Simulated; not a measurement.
## Run report: C4H12Si, single-point calculation

System: C4H12Si.
Method: RKS PBE0-D4/def2-TZVPP.

The geometry is the product side of a reaction. The reaction was set up to form Si1–C6 and C2–C7 and to break Si1–C2 (atoms counted from 1 in the order of the input); sticks are drawn by distance alone. The geometry comes from this level: PBE0-D4/def2-TZVP.

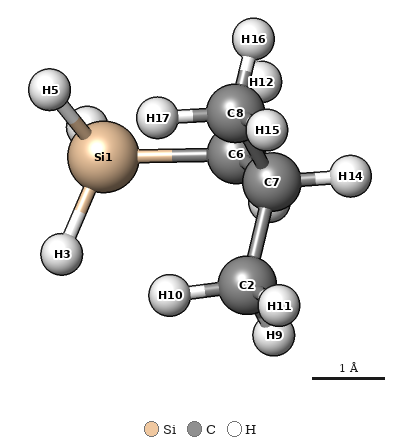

The input geometry (ball-and-stick view, seen at a tilt; atoms are numbered from 1 in the order of the input). Bond lengths as drawn: C–C 1.52 to 1.53 Å, C–H 1.09 to 1.10 Å, C–Si 1.88 Å and H–Si 1.49 Å.

## Input file
```yaml
crystal:
  periodic: [false, false, false]
  atoms:
    - {symbol: Si, position_ang: [-1.127104, -1.242575, 1.206181]}
    - {symbol: C, position_ang: [1.413623, 0.875191, 0.406198]}
    - {symbol: H, position_ang: [-0.495193, -0.756847, 2.463046]}
    - {symbol: H, position_ang: [-1.506737, -2.667899, 1.406840]}
    - {symbol: H, position_ang: [-2.376933, -0.463276, 0.992247]}
    - {symbol: C, position_ang: [0.040765, -1.143228, -0.267510]}
    - {symbol: C, position_ang: [0.573819, 0.231435, -0.687347]}
    - {symbol: C, position_ang: [-0.542905, 1.162664, -1.136010]}
    - {symbol: H, position_ang: [2.223543, 0.215680, 0.728949]}
    - {symbol: H, position_ang: [0.807410, 1.109506, 1.286348]}
    - {symbol: H, position_ang: [1.859953, 1.809297, 0.055986]}
    - {symbol: H, position_ang: [-0.485363, -1.606872, -1.110847]}
    - {symbol: H, position_ang: [0.881485, -1.810011, -0.040251]}
    - {symbol: H, position_ang: [1.230683, 0.067036, -1.551435]}
    - {symbol: H, position_ang: [-0.136769, 2.102652, -1.517965]}
    - {symbol: H, position_ang: [-1.146427, 0.710758, -1.927603]}
    - {symbol: H, position_ang: [-1.213851, 1.406389, -0.306928]}
basis:
  gaussian: {orbitals: def2-TZVPP}
hamiltonian: {xc: pbe0, dispersion: d4}
output: {orbitals: {seedname: orbitals}}
```

Hardware: 8 threads of Arm Neoverse V1, 23 GiB of memory available, shared host.

Command:
```bash
dft run in.yaml --threads 8 --pin off --events-out ev --progress --plain --max-ram 19148MiB
```

## Log
```
Functional definition: PBE0
  name "PBE0"
  cite "Adamo & Barone, J. Chem. Phys. 110, 6158 (1999) doi:10.1063/1.478522"
  cite "Perdew, Burke & Ernzerhof, Phys. Rev. Lett. 77, 3865 (1996) doi:10.1103/PhysRevLett.77.3865"
  parent pbe
  parameter a = 0.25
  parameter kappa = 0.804
  parameter beta = 0.06672455060314922
  exchange = (1 - a)*pbe_x(kappa = kappa, mu = beta*pi^2/3) + a*exact_x
  correlation = pbe_c(beta = beta)
1719 factors; their error is unknown
mean field evaluation 1: about -12203.0540 eV, gradient 7.0e1 eV
mean field evaluation 2: about -12194.7020 eV, gradient 8.8e1 eV
mean field evaluation 4: about -12214.6972 eV, gradient 4.2e0 eV
mean field evaluation 8: about -12214.7369 eV, gradient 3.9e-2 eV
mean field evaluation 16: about -12214.7322 eV, gradient 2.9e-5 eV
mean field -12214.73222673 eV, -448.8831298893 hartree, gradient 2.9e-5 eV, S^2 0.000000; 0 other end points of the search recorded, 0 dependent functions left out
reference -12214.73226526 eV, -448.8831313052 hartree; 25, 25 occupied and 309, 309 virtual orbitals, 1719 factors
Total energy: -12215.04642513 eV, -448.8946764677 hartree
```

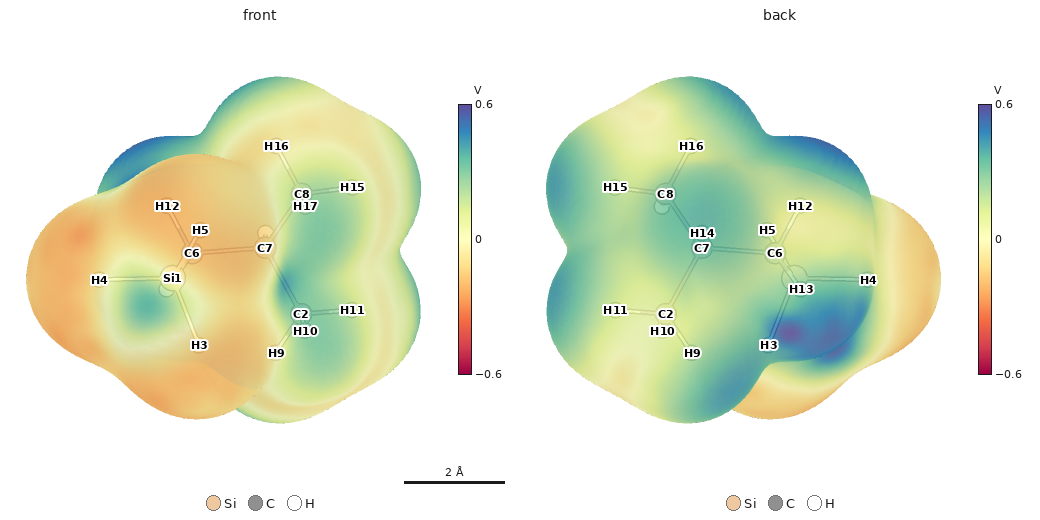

The electrostatic potential painted on the density surface at 0.001 e/bohr³, seen at a tilt and from behind; red is negative and blue positive.

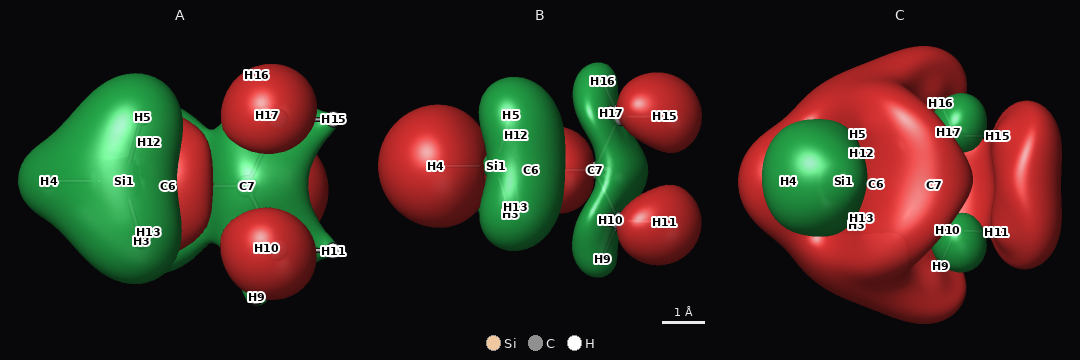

Three frontier orbitals at ±0.05 Å⁻³ᐟ² (green and red are the two phases). B is the HOMO−1 (−9.08 eV). It lies mainly on H4 (20 %), Si1 (20 %), C6 (15 %) and C7 (15 %). A is the HOMO (−8.31 eV). It lies mainly on C6 (25 %), Si1 (20 %), C7 (15 %) and H14 (10 %). C is the LUMO (0.74 eV). It is spread over the whole molecule. The HOMO–LUMO gap is 9.05 eV between the orbital energies.

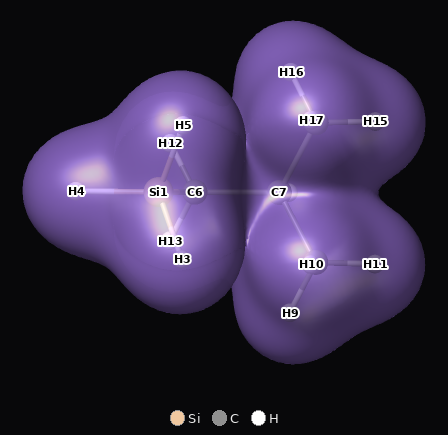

Isosurface of the total electron density at 0.05 e/Å³ (purple), seen at a tilt. At this value the surface is in one piece. On the grid the lowest density along these lines, outside the cores, is 1.7 e/Å³ (C–C, 1.52 Å), 0.81 e/Å³ (C–Si, 1.88 Å), 1.9 e/Å³ (C–H, 1.09 Å) and 0.79 e/Å³ (Si–H, 1.49 Å).

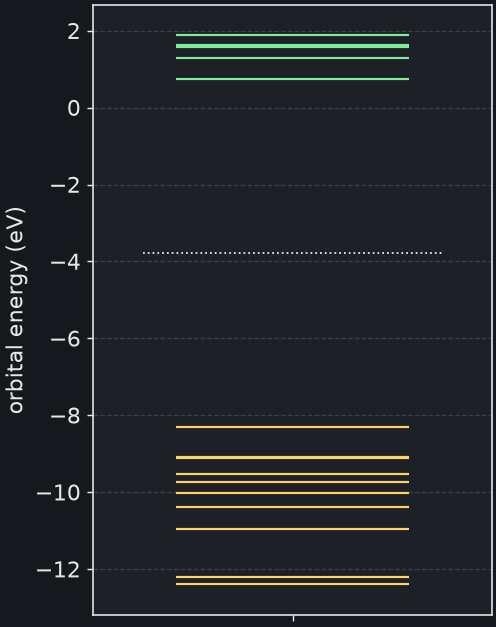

Orbital energies near the frontier; the dotted line parts filled from empty levels, and levels within 0.02 eV of each other stand side by side. Highest filled −8.31 eV, lowest empty 0.74 eV, 9.05 eV apart.

## Key numbers

- outcome: converged
- total energy: −12215.0464 eV
- mean-field energy: −12214.7323 eV
- dispersion energy: −0.3142 eV
- SCF solution under orbital rotations: stable
- HOMO: −8.31 eV
- LUMO: 0.74 eV
- wall time: 3 s (CPU time 21 s)
- peak memory: 1 GiB
